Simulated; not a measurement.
# The (100) face of rock-salt TiC (20-atom slab): surface electronic structure

Wanted: the bands by layer, the work function or ionisation potential, and valence spectra of the (100) face of rock-salt TiC (20-atom slab).

From the literature, measured:
- Work function, TiC(100) with Ti and C termination: 4.1 eV (quoted literature experimental value). Quoted in “Microstructure, Corrosion and Mechanical Properties of TiC Particles/Al-5Mg Composite Fillers for Tungsten Arc Welding of 5083 Aluminum Alloy”, 2019, pmc:6766326.

Program: an electronic-structure code. Level of theory: DFT, PBEsol, plane-wave PAW, scalar-relativistic; PAW set soft_1. Results are calculated unless marked as measured.

**1. The starting structure**

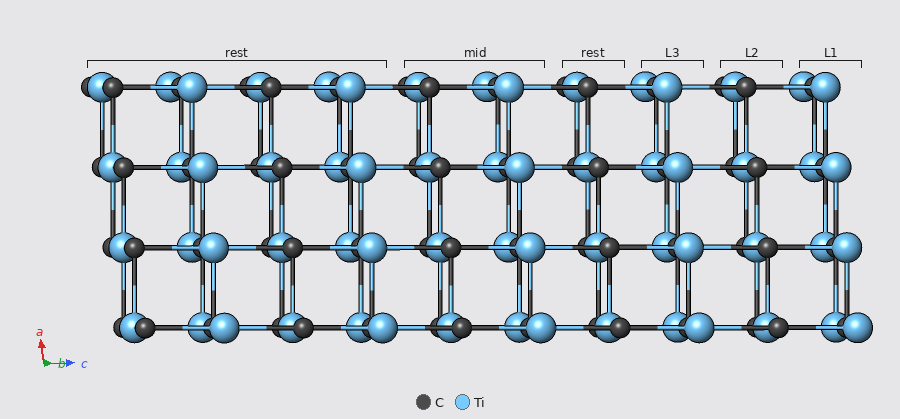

Start, viewed from the side, with the c axis across the page; carbon dark grey, titanium blue. 3×1×1 cells are drawn. Some periodic images of atoms are drawn too.

The cell holds 20 atoms: 10 C and 10 Ti. Its edges and angles: a = 3.054 Å, b = 4.319 Å, c = 32.434 Å, α = 90.0°, β = 90.0°, γ = 135.0°. It derives from TiC. How the cell was made: stoichiometric; both faces alike; atoms in the cell: 20. Regions: L1, 2 atoms (1 C and 1 Ti); L2, 2 atoms (1 C and 1 Ti); L3, 2 atoms (1 Ti and 1 C); mid, 4 atoms (2 C and 2 Ti); rest, 10 atoms (5 C and 5 Ti). Vacuum lies along c.

**2. Relaxation**

The cut or typed positions aren't at rest, and spectra shift with geometry, so the relaxation comes first. 8 atoms are held to stand for the bulk.

input.yaml

```yaml
crystal:
  lattice:
    - [3.0537113452, 0.0, 0.0]
    - [-3.0537113452, 3.0537113452, 0.0]
    - [0.0, 0.0, 32.4337]
  atoms:
    - { symbol: C, position: [1.0, 0.5, 0.799591166] }
    - { symbol: Ti, position: [1.0, 1.0, 0.799591166] }
    - { symbol: C, position: [1.0, 1.0, 0.733015351] }
    - { symbol: Ti, position: [1.0, 0.5, 0.733015351] }
    - { symbol: C, position: [1.0, 0.5, 0.666439537] }
    - { symbol: Ti, position: [1.0, 1.0, 0.666439537] }
    - { symbol: C, position: [1.0, 1.0, 0.599863722] }
    - { symbol: Ti, position: [1.0, 0.5, 0.599863722] }
    - { symbol: C, position: [1.0, 0.5, 0.533287907] }
    - { symbol: Ti, position: [1.0, 1.0, 0.533287907] }
    - { symbol: C, position: [1.0, 1.0, 0.466712093] }
    - { symbol: Ti, position: [1.0, 0.5, 0.466712093] }
    - { symbol: C, position: [1.0, 0.5, 0.400136278] }
    - { symbol: Ti, position: [1.0, 1.0, 0.400136278] }
    - { symbol: C, position: [1.0, 1.0, 0.333560463] }
    - { symbol: Ti, position: [1.0, 0.5, 0.333560463] }
    - { symbol: Ti, position: [1.0, 1.0, 0.266984649] }
    - { symbol: C, position: [1.0, 0.5, 0.266984649] }
    - { symbol: C, position: [1.0, 1.0, 0.200408834] }
    - { symbol: Ti, position: [1.0, 0.5, 0.200408834] }
kpoints:
  mp_grid: { grid: [14, 14, 1] }
scf:
  occupations: { method: fermi_dirac, width: 0.05 }
  n_extra_bands: 16
hamiltonian:
  xc: pbesol
  pseudopotentials: { kind: paw, paw: { folder: soft_1 }, xc_functional: pbe }
output:
  forces: true
  write_potential: true
  volumetric_format: []
relax:
  f_tol: 0.03
  max_steps: 45
  constraints: [{ sites: [6, 7, 8, 9, 10, 11, 12, 13] }]
```

Launch:

```
dft run input.yaml --threads 4 --pin off --max-ram 11264MiB --backend cpu --events-out ev --progress --plain --runs-dir out
```

Numbers of over 12 decimals in the logs are rounded to 6 here.

Log:

```text
scf.n_extra_bands = 16 over 80 filled bands (N_el = 160.0): the run solves 96 bands
Engine: dft, aarch64-unknown-linux-gnu
Pseudopotentials: kind: paw
Pseudopotential: C, paw, valence charge 4, recommended cutoff 420 eV (normal), soft_1/C.paw
Pseudopotential: Ti, paw, valence charge 12, recommended cutoff 420 eV (normal), soft_1/Ti.paw
Functional definition: PBEsol
  exchange = pbesol_x
  correlation = pbesol_c
Crystal: 20 atoms, lattice volume = 302.449 Å³
Basis set: ecut = 420 eV, 5869 PW (Γ), exchange–correlation on 48×60×450 points (8 copies of the dense FFT grid, shifted against one another)
Bands: 96, of which v1, the nominal top of the filled ones, is band 80 counted from 1 (79 counted from 0)
Symmetry: 16 space group operations
Space group: P4/nmm (ITA 129), of the structure as read, at distance tolerance 6.7e-5 Å
k-points: 36 of 196
Non-local potential: C, projectors of the file, l = 0: 2, l = 1: 2, l = 2: 1
Non-local potential: Ti, projectors of the file, l = 0: 3, l = 1: 2, l = 2: 3, l = 3: 1
PAW form: soft (Blöchl's): semilocal exchange-correlation on the pseudo side does not see the compensation charge
PAW frozen core: C, regenerated for the run's functional, and the local potential with it (the file was generated under x = pbe(κ = 0.804, μ = 0.219515), c = pbe(β = 0.066725))
PAW frozen core: Ti, regenerated for the run's functional, and the local potential with it (the file was generated under x = pbe(κ = 0.804, μ = 0.219515), c = pbe(β = 0.066725))
PAW one-centre angular grid: C, 110 points (default); XC on 64 Gauss nodes
PAW one-centre angular grid: Ti, 590 points (default); XC on 64 Gauss nodes
Initial density: superposition of atomic densities (neutral atoms: chi_scale 0, normalization atom)
Initial wavefunctions: pseudopotential atomic-orbital guess
Functional: x = pbesol(κ = 0.804, μ = 0.123457), c = pbesol(β = 0.046)
SCF iter   1: F=—  HF=-27246.223221 eV  |F-HF|=—  |Δ(HF+E_count)|=         —  Δρ=1.61e-1  dr2=1.15e2  ethr=3.10e-3  ⟨swp⟩=7.1  Hψ=16553  notcnv=0  defer=18
preconditioner: auto → LDOS  [metal: Δε(μ)=0.056 eV  Ē_g=8.172 eV  σ=0.050 eV  W_gap=0.26  n_scr=76 (ndim 8)  ℏωp=19.1 eV  f_vac=0.286  D(μ)=1.83/eV (n_scr^D=10)  β→1.0]
SCF iter   2: F=—  HF=-27362.509864 eV  |F-HF|=—  |Δ(HF+E_count)|=    1.16e2  Δρ=4.85e-1  dr2=4.22e3  ethr=3.10e-3  ⟨swp⟩=14.9  Hψ=27082  notcnv=0  defer=259  recentre
SCF iter   3: F=—  HF=-27224.983003 eV  |F-HF|=—  |Δ(HF+E_count)|=    1.38e2  Δρ=5.49e-2  dr2=2.94e1  ethr=3.10e-3  ⟨swp⟩=12.6  Hψ=20564  notcnv=0  defer=98
SCF iter   4: F=—  HF=-27222.824166 eV  |F-HF|=—  |Δ(HF+E_count)|=    2.16e0  Δρ=3.56e-2  dr2=1.83e1  ethr=3.10e-3  ⟨swp⟩=6.5  Hψ=8894  notcnv=0  defer=236
SCF iter   5: F=—  HF=-27222.034731 eV  |F-HF|=—  |Δ(HF+E_count)|=   7.89e-1  Δρ=1.49e-2  dr2=6.01e0  ethr=3.10e-3  ⟨swp⟩=6.0  Hψ=6717  notcnv=0  defer=196
SCF iter   6: F=—  HF=-27221.857086 eV  |F-HF|=—  |Δ(HF+E_count)|=   1.78e-1  Δρ=7.24e-3  dr2=1.09e0  ethr=3.10e-3  ⟨swp⟩=4.6  Hψ=4909  notcnv=0  defer=213
SCF iter   7: F=—  HF=-27221.810397 eV  |F-HF|=—  |Δ(HF+E_count)|=   4.67e-2  Δρ=3.36e-3  dr2=3.68e-1  ethr=6.80e-4  ⟨swp⟩=4.0  Hψ=5351  notcnv=0  defer=216
SCF iter   8: F=—  HF=-27221.799915 eV  |F-HF|=—  |Δ(HF+E_count)|=   1.05e-2  Δρ=1.36e-3  dr2=7.06e-2  ethr=2.30e-4  ⟨swp⟩=5.1  Hψ=4779  notcnv=0  defer=228
SCF iter   9: F=—  HF=-27221.798306 eV  |F-HF|=—  |Δ(HF+E_count)|=   1.61e-3  Δρ=3.83e-4  dr2=5.38e-3  ethr=4.41e-5  ⟨swp⟩=2.6  Hψ=3967  notcnv=0  defer=220
SCF iter  10: F=—  HF=-27221.798239 eV  |F-HF|=—  |Δ(HF+E_count)|=   6.67e-5  Δρ=1.02e-4  dr2=6.92e-5  ethr=3.37e-6  ⟨swp⟩=2.5  Hψ=4465  notcnv=0  defer=221
SCF iter  11: F=-27221.798245 eV  HF=-27221.798258 eV  |F-HF|=1.35e-5  |Δ(HF+E_count)|=   1.88e-5  Δρ=5.14e-5  dr2=1.44e-5  ethr=1.41e-8  ⟨swp⟩=14.2  Hψ=35274  notcnv=0
SCF 1 converged in 11 iterations: F = -27221.798245 eV  dr2 = 1.44e-5
  greatest PAW one-centre occupation: 0.998 electrons in one spin orbital (limit 2), on the Ti atom at site 16 (counted from 0), in its partial waves of l = 0
relax step   1: F+E_penalty+E_count = -27221.79824479 eV  Δ(F+E_penalty+E_count) = +0.000e0 eV  max|allowed force component| = 1.610e0 eV/Å  Δτ_max = 0.0000 Å  (11 SCF iters, dr2 threshold 2.25e-5 eV, accepted)
Initial density: handed on by an earlier stage of this run
Initial wavefunctions: those handed on with the density
iter 1 solved again at ethr=1.76e-4 eV; its pass at ethr=3.10e-3 eV (dr2=2.82e-1 eV) is discarded
SCF iter   1: F=—  HF=-27221.990266 eV  |F-HF|=—  |Δ(HF+E_count)|=         —  Δρ=7.43e-3  dr2=2.88e-1  ethr=1.76e-4  ⟨swp⟩=2.1  Hψ=12367  notcnv=0  defer=220
preconditioner: auto → LDOS  [metal: Δε(μ)=0.042 eV  Ē_g=6.475 eV  σ=0.050 eV  W_gap=0.20  n_scr=76 (ndim 8)  ℏωp=19.1 eV  f_vac=0.309  D(μ)=2.24/eV (n_scr^D=10)  β→1.0]
SCF iter   2: F=—  HF=-27222.022415 eV  |F-HF|=—  |Δ(HF+E_count)|=   3.21e-2  Δρ=7.33e-3  dr2=4.13e-1  ethr=1.76e-4  ⟨swp⟩=4.6  Hψ=6040  notcnv=0  defer=220
SCF iter   3: F=—  HF=-27221.965314 eV  |F-HF|=—  |Δ(HF+E_count)|=   5.71e-2  Δρ=1.79e-3  dr2=1.39e-2  ethr=1.76e-4  ⟨swp⟩=3.4  Hψ=5338  notcnv=0  defer=212
SCF iter   4: F=—  HF=-27221.963357 eV  |F-HF|=—  |Δ(HF+E_count)|=   1.96e-3  Δρ=6.38e-4  dr2=2.26e-3  ethr=8.67e-6  ⟨swp⟩=2.6  Hψ=5893  notcnv=0  defer=212
SCF iter   5: F=—  HF=-27221.963186 eV  |F-HF|=—  |Δ(HF+E_count)|=   1.71e-4  Δρ=2.01e-4  dr2=3.06e-4  ethr=1.41e-6  ⟨swp⟩=2.3  Hψ=4751  notcnv=0  defer=212
SCF iter   6: F=-27221.963176 eV  HF=-27221.963174 eV  |F-HF|=2.01e-6  |Δ(HF+E_count)|=   1.11e-5  Δρ=5.07e-5  dr2=7.45e-6  ethr=6.25e-8  ⟨swp⟩=11.2  Hψ=34064  notcnv=0
SCF 2 converged in 6 iterations: F = -27221.963176 eV  dr2 = 7.45e-6
  Residual-converged pass: ⟨swp⟩=1.0  Hψ=3601  notcnv=0  max |occ|·‖R‖ = 7.0e-9 eV (tolerance 1.0e-8 eV)  dr2=7.45e-6  dr2_onsite=5.53e-7  max |Δocc| = 1.9e-11
relax step   2: F+E_penalty+E_count = -27221.96317639 eV  Δ(F+E_penalty+E_count) = -1.649e-1 eV  max|allowed force component| = 6.281e-1 eV/Å  Δτ_max = 0.1256 Å  (6 SCF iters, dr2 threshold 1.00e-4 eV, accepted)
SCF iter   1: F=—  HF=-27222.000595 eV  |F-HF|=—  |Δ(HF+E_count)|=         —  Δρ=2.33e-3  dr2=4.00e-2  ethr=2.35e-4  ⟨swp⟩=4.2  Hψ=6512  notcnv=0  defer=221
preconditioner: auto → LDOS  [metal: Δε(μ)=0.044 eV  Ē_g=6.484 eV  σ=0.050 eV  W_gap=0.21  n_scr=76 (ndim 8)  ℏωp=19.1 eV  f_vac=0.309  D(μ)=2.62/eV (n_scr^D=12)  β→1.0]
SCF iter   2: F=—  HF=-27222.003390 eV  |F-HF|=—  |Δ(HF+E_count)|=   2.79e-3  Δρ=2.17e-3  dr2=6.85e-2  ethr=2.50e-5  ⟨swp⟩=2.6  Hψ=6615  notcnv=0  defer=221
SCF iter   3: F=—  HF=-27221.995713 eV  |F-HF|=—  |Δ(HF+E_count)|=   7.68e-3  Δρ=5.44e-4  dr2=1.83e-3  ethr=2.50e-5  ⟨swp⟩=2.2  Hψ=4831  notcnv=0  defer=221
SCF iter   4: F=—  HF=-27221.995431 eV  |F-HF|=—  |Δ(HF+E_count)|=   2.82e-4  Δρ=2.09e-4  dr2=1.70e-4  ethr=1.15e-6  ⟨swp⟩=3.0  Hψ=5474  notcnv=0  defer=220
SCF iter   5: F=-27221.995404 eV  HF=-27221.995416 eV  |F-HF|=1.19e-5  |Δ(HF+E_count)|=   1.49e-5  Δρ=6.78e-5  dr2=1.61e-5  ethr=1.54e-8  ⟨swp⟩=10.9  Hψ=32271  notcnv=0
SCF 3 converged in 5 iterations: F = -27221.995404 eV  dr2 = 1.61e-5
  Residual-converged pass: ⟨swp⟩=1.1  Hψ=3603  notcnv=0  max |occ|·‖R‖ = 7.0e-9 eV (tolerance 1.0e-8 eV)  dr2=1.61e-5  dr2_onsite=9.75e-7  max |Δocc| = 4.0e-11
relax step   3: F+E_penalty+E_count = -27221.99540430 eV  Δ(F+E_penalty+E_count) = -3.223e-2 eV  max|allowed force component| = 1.270e-1 eV/Å  Δτ_max = 0.0345 Å  (5 SCF iters, dr2 threshold 2.47e-5 eV, accepted)
SCF iter   1: F=—  HF=-27221.997715 eV  |F-HF|=—  |Δ(HF+E_count)|=         —  Δρ=6.78e-4  dr2=1.82e-3  ethr=9.09e-6  ⟨swp⟩=2.4  Hψ=6121  notcnv=0  defer=219
preconditioner: auto → LDOS  [metal: Δε(μ)=0.035 eV  Ē_g=6.481 eV  σ=0.050 eV  W_gap=0.17  n_scr=76 (ndim 8)  ℏωp=19.1 eV  f_vac=0.308  D(μ)=2.63/eV (n_scr^D=12)  β→1.0]
SCF iter   2: F=—  HF=-27221.997876 eV  |F-HF|=—  |Δ(HF+E_count)|=   1.62e-4  Δρ=7.66e-4  dr2=3.16e-3  ethr=1.14e-6  ⟨swp⟩=2.1  Hψ=6299  notcnv=0  defer=220
SCF iter   3: F=—  HF=-27221.997408 eV  |F-HF|=—  |Δ(HF+E_count)|=   4.68e-4  Δρ=1.45e-4  dr2=8.53e-5  ethr=1.14e-6  ⟨swp⟩=2.1  Hψ=4716  notcnv=0  defer=220
SCF iter   4: F=—  HF=-27221.997300 eV  |F-HF|=—  |Δ(HF+E_count)|=   1.08e-4  Δρ=3.51e-5  dr2=3.86e-6  ethr=5.33e-8  ⟨swp⟩=3.0  Hψ=5366  notcnv=0  defer=220
SCF iter   5: F=—  HF=-27221.997300 eV  |F-HF|=—  |Δ(HF+E_count)|=   1.06e-8  Δρ=1.75e-5  dr2=1.74e-6  ethr=6.30e-10  ⟨swp⟩=11.6  Hψ=31090  notcnv=0
SCF iter   6: F=-27221.997300 eV  HF=-27221.997300 eV  |F-HF|=2.82e-8  |Δ(HF+E_count)|=   1.82e-7  Δρ=4.09e-6  dr2=4.89e-8  ethr=6.30e-10  ⟨swp⟩=10.3  Hψ=26418  notcnv=0
SCF 4 converged in 6 iterations: F = -27221.997300 eV  dr2 = 4.89e-8
  Residual-converged pass: ⟨swp⟩=1.0  Hψ=3602  notcnv=0  max |occ|·‖R‖ = 7.1e-9 eV (tolerance 1.0e-8 eV)  dr2=4.89e-8  dr2_onsite=3.46e-9  max |Δocc| = 9.7e-12
relax step   4: F+E_penalty+E_count = -27221.99729977 eV  Δ(F+E_penalty+E_count) = -1.895e-3 eV  max|allowed force component| = 9.981e-3 eV/Å  Δτ_max = 0.0062 Å  (6 SCF iters, dr2 threshold 1.01e-6 eV, accepted)
iter 1 solved again at ethr=3.67e-11 eV; its pass at ethr=3.10e-3 eV (dr2=5.88e-8 eV) is discarded
SCF iter   1: F=—  HF=-27221.997310 eV  |F-HF|=—  |Δ(HF+E_count)|=         —  Δρ=4.42e-6  dr2=5.71e-8  ethr=3.67e-11  ⟨swp⟩=1.4  Hψ=8348  notcnv=0  defer=220
SCF iter   2: F=—  HF=-27221.997300 eV  |F-HF|=—  |Δ(HF+E_count)|=   1.06e-5  Δρ=6.16e-6  dr2=1.73e-7  ethr=3.57e-11  ⟨swp⟩=10.2  Hψ=24727  notcnv=0
SCF iter   3: F=-27221.997300 eV  HF=-27221.997300 eV  |F-HF|=6.16e-9  |Δ(HF+E_count)|=   2.88e-8  Δρ=1.51e-6  dr2=7.42e-9  ethr=3.57e-11  ⟨swp⟩=7.4  Hψ=23145  notcnv=0
SCF 5 converged in 3 iterations: F = -27221.997300 eV  dr2 = 7.42e-9
relax step   5: F+E_penalty+E_count = -27221.99729980 eV  Δ(F+E_penalty+E_count) = -2.472e-8 eV  max|allowed force component| = 9.920e-3 eV/Å  Δτ_max = 0.0000 Å  (3 SCF iters, accepted)
NSCF: frozen V_eff on 36 k-points
the search or the solves at the SCF's close seem to have found levels that the self-consistency loop had missed (the run counts 1). By its estimate they hold under 1e-12 electrons; where the run keeps them, the occupations were computed again with them
WARN: The output density's exchange-correlation potential varies sharply where the density is thin. Do not read a vacuum level from v_tot or v_xc, or from such a field of the output density. On a cell that repeats whose density bears no net charge and no dipole along the vacuum's axis use v_es (v_loc + v_h of the components); under efield.dipole_correction with no amplitude use v_es + v_field, which holds any externa [...]
SCF converged after 3 iterations
Free energy (F): -27221.997300 eV
Harris-Foulkes:  -27221.997300 eV  (|F-HF|=6.16e-9)
Internal energy: -27221.975266 eV  (E = F + TS)
E sigma→0 (E₀):  -27221.986283 eV
Entropy (-TS):   -0.022034 eV (-1.102 meV/atom)
Fermi energy:    8.204161 eV
--- Per-component energies (eV) ---
  E_band       = -2115.492860
  E_kinetic    = 3657.001144
  E_local      = -164967.654351  (includes V_loc(G=0)·N_el)
  E_nonlocal   = 844.383168
  E_hartree    = 81093.927763
  E_xc         = -1631.244572
  E_vxc        = -2043.733587  (∫ρ·V_xc dr)
  E_paw        = -11120.420146  (= ΣΔE_a)
  E_vpaw       = -1793.343702  (= ΣTr[D̂ρ^β])
  E_aug_tail   = -0.000620  (compensation charges beyond the density's cutoff)
  E_ewald      = 64900.427497
  E_core_change = 1.604850  (= ΣΔE_core)
  E_smearing   = -0.022034  (= −TS)
  E_closure    = 0.000000  (closes the sum)
  Σ components = -27221.997300   (vs F -27221.997300, Δ=0.00e0)
--- Forces (eV/Å), atoms counted from 1 ---
  atom   1  C     -0.00000000     0.00000000     0.00370721
  atom   2  Ti    -0.00000000     0.00000000    -0.00008386
  atom   3  C     -0.00000000     0.00000000     0.00225915
  atom   4  Ti    -0.00000000    -0.00000000    -0.00520250
  atom   5  C      0.00000000     0.00000000     0.00991973
  atom   6  Ti    -0.00000000    -0.00000000    -0.00244641
  atom   7  C      0.00000000     0.00000000    -0.07802801
  atom   8  Ti     0.00000000     0.00000000    -0.20425904
  atom   9  C      0.00000000     0.00000000     0.02674003
  atom  10  Ti     0.00000000    -0.00000000    -0.03418622
  atom  11  C      0.00000000     0.00000000    -0.02674003
  atom  12  Ti     0.00000000    -0.00000000     0.03418622
  atom  13  C      0.00000000    -0.00000000     0.07802801
  atom  14  Ti     0.00000000     0.00000000     0.20425904
  atom  15  C     -0.00000000     0.00000000    -0.00991973
  atom  16  Ti    -0.00000000    -0.00000000     0.00244641
  atom  17  Ti    -0.00000000    -0.00000000     0.00520250
  atom  18  C      0.00000000     0.00000000    -0.00225915
  atom  19  C      0.00000000     0.00000000    -0.00370721
  atom  20  Ti    -0.00000000     0.00000000     0.00008386
  max |Σ_I F_I| component: 3.87e-17 eV/Å
--- Band table (eV; the first three rows and the last of 36) ---
  k-point 0: bands = [... 76 lower, 8.1140, 8.2487, 8.2681, 8.2681, 8.5461, 8.5461, 8.5662, 8.6359, ... 12 higher]
  k-point 1: bands = [... 76 lower, 8.2295, 8.3092, 8.3182, 8.3220, 8.3223, 8.4347, 8.5433, 8.6873, ... 12 higher]
  k-point 2: bands = [... 76 lower, 7.7328, 7.8512, 8.1008, 8.1433, 8.7479, 8.7622, 8.7856, 8.8758, ... 12 higher]
  k-point 35: bands = [... 76 lower, 7.4604, 7.4604, 7.6669, 7.6669, 8.5763, 8.5763, 8.6326, 8.6326, ... 12 higher]
--- Relaxed structure (5 steps of the walk, 5 accepted, 0 SCFs on fresh bases) ---
  F+E_penalty+E_count = -27221.99729980 eV   max|allowed force component| = 9.920e-3 eV/Å
  atoms:
    - { symbol: C, position: [1.000000, 0.500000, 0.798846] }
    - { symbol: Ti, position: [1.000000, 1.000000, 0.795481] }
    - { symbol: C, position: [1.000000, 1.000000, 0.732108] }
    - { symbol: Ti, position: [1.000000, 0.500000, 0.731236] }
    - { symbol: C, position: [1.000000, 0.500000, 0.666125] }
    - { symbol: Ti, position: [1.000000, 1.000000, 0.665614] }
    - { symbol: C, position: [1.000000, 1.000000, 0.599863722] }
    - { symbol: Ti, position: [1.000000, 0.500000, 0.599863722] }
    - { symbol: C, position: [1.000000, 0.500000, 0.533287907] }
    - { symbol: Ti, position: [1.000000, 1.000000, 0.533287907] }
    - { symbol: C, position: [1.000000, 1.000000, 0.466712093] }
    - { symbol: Ti, position: [1.000000, 0.500000, 0.466712093] }
    - { symbol: C, position: [1.000000, 0.500000, 0.400136278] }
    - { symbol: Ti, position: [1.000000, 1.000000, 0.400136278] }
    - { symbol: C, position: [1.000000, 1.000000, 0.333875] }
    - { symbol: Ti, position: [1.000000, 0.500000, 0.334386] }
    - { symbol: Ti, position: [1.000000, 1.000000, 0.268764] }
    - { symbol: C, position: [1.000000, 0.500000, 0.267892] }
    - { symbol: C, position: [1.000000, 1.000000, 0.201154] }
    - { symbol: Ti, position: [1.000000, 0.500000, 0.204519] }
```

The job ended after 1.7 min (4 threads of Arm Neoverse V2, shared host; peak memory 1.5 GiB).

The steps of the relaxation:

| step | energy less that of the first step (eV) | largest force component (eV/Å) |
| --- | --- | --- |
| 1 | 0.0000 | 1.6099 |
| 2 | -0.1649 | 0.6281 |
| 3 | -0.1972 | 0.1270 |
| 4 | -0.1991 | 0.0100 |
| 5 | -0.1991 | 0.0099 |

The run keeps the 16 symmetry operations that it works with, so distortions that break them were not tested.

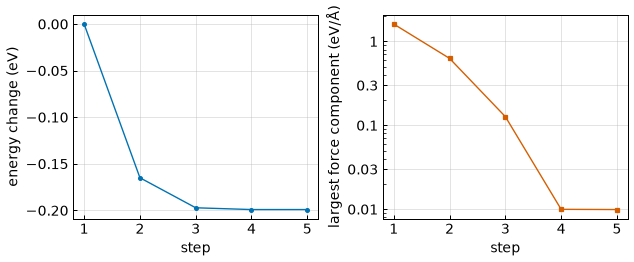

Energy and largest force along the relaxation.

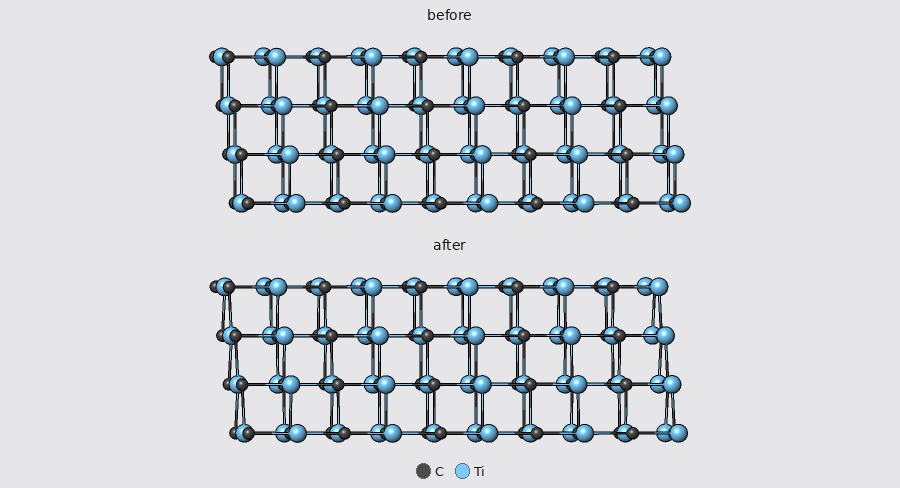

Before and after, at one scale.

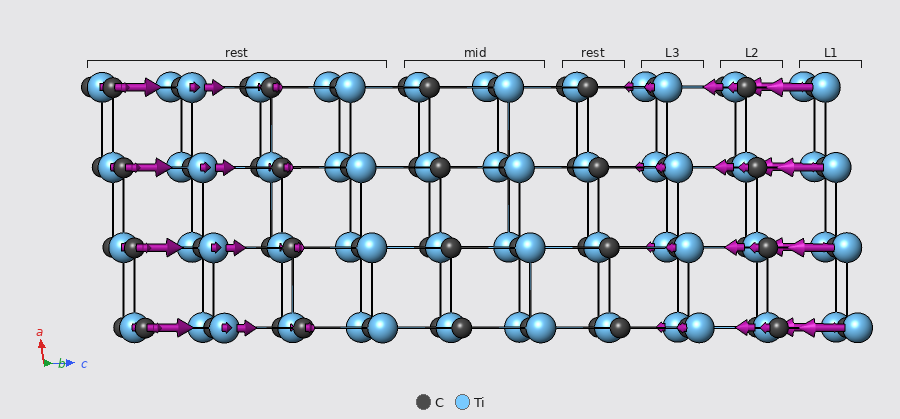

Displacements in the relaxation, exaggerated; the longest in the cell stands for 0.13 Å. 3×1×1 cells are drawn. Some periodic images of atoms are drawn too.

The atoms that moved most (Å):

| atom | dx | dy | dz | length |
| --- | --- | --- | --- | --- |
| Ti20 | 0.000 | 0.000 | 0.133 | 0.133 |
| Ti2 | 0.000 | 0.000 | -0.133 | 0.133 |
| Ti17 | 0.000 | 0.000 | 0.058 | 0.058 |
| Ti4 | 0.000 | 0.000 | -0.058 | 0.058 |
| C3 | 0.000 | 0.000 | -0.029 | 0.029 |
| C18 | 0.000 | 0.000 | 0.029 | 0.029 |
| Ti16 | 0.000 | 0.000 | 0.027 | 0.027 |
| Ti6 | 0.000 | 0.000 | -0.027 | 0.027 |

Numbers from this step:

* free energy: -27221.9973 eV
* energy at zero smearing: -27221.9863 eV
* smearing term TS: 0.02203 eV
* Fermi energy: 8.204 eV
* symmetry operations: 16
* work function, upper face: 4.588 eV
* work function, lower face: 4.588 eV

The relaxation ends 10.0 meV an atom lower, with a largest force component of 0.0099 eV/Å on the free atoms.

(Continued in part 2 of 2.)

[Logs are printed without paths, hosts, clocks, repeated set-up lines and the standing remarks that a program may print on its own settings, such as how far it seeks lower states.]

[Hosts, paths, dates, database ids (printed as entryN), source tags and the programs' standing remarks are cut or masked in the printed files.]

[Maps of the electrostatic potential energy from the program leave out the sawtooth potential of an applied field or a dipole correction, so their vacuum need not be flat; work functions include it.]
